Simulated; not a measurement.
# Hf on the Zn site in KZnF₃: how the atoms around it move

Hf on the Zn site in KZnF₃, a crystal with space group Pm3̄m: charge state +2, in a supercell of 40 atoms. The atoms were relaxed with PBEsol.

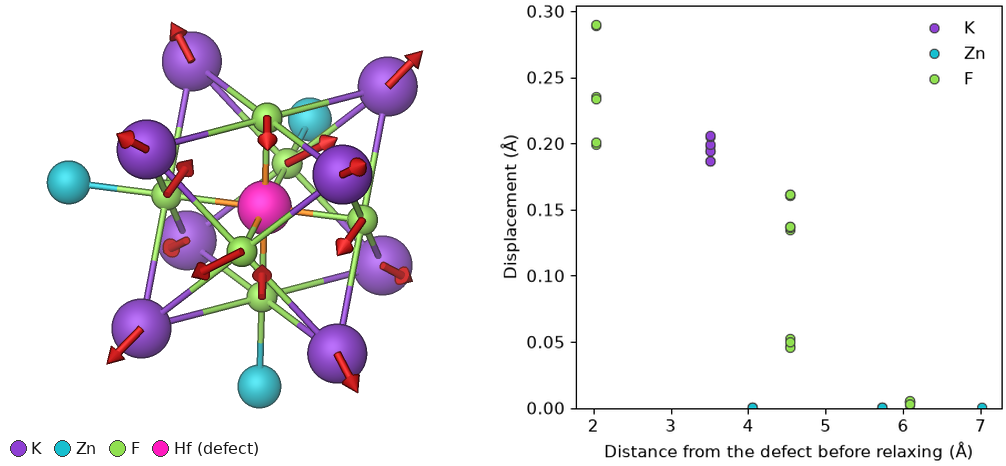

Left: the surroundings of the defect before relaxing, with arrows 5 times as long as the displacements. Right: how far each other atom moves.

The nearest neighbours of the Hf atom are six F. Their distance from it shrinks from 2.03 to 1.98 Å on average. Most of their motion is sideways. The largest displacement of another atom is 0.29 Å; beyond 4.1 Å, half the shortest distance between a defect and its periodic image, no atom moves by more than 0.17 Å.

Run time: 1.8 min on 2 threads of Arm Neoverse V2, shared host (relaxation of atoms, PBEsol, K8HfZn7F24, 40 atoms, charge +2, k-mesh 1×1×1, cutoff 420 eV).
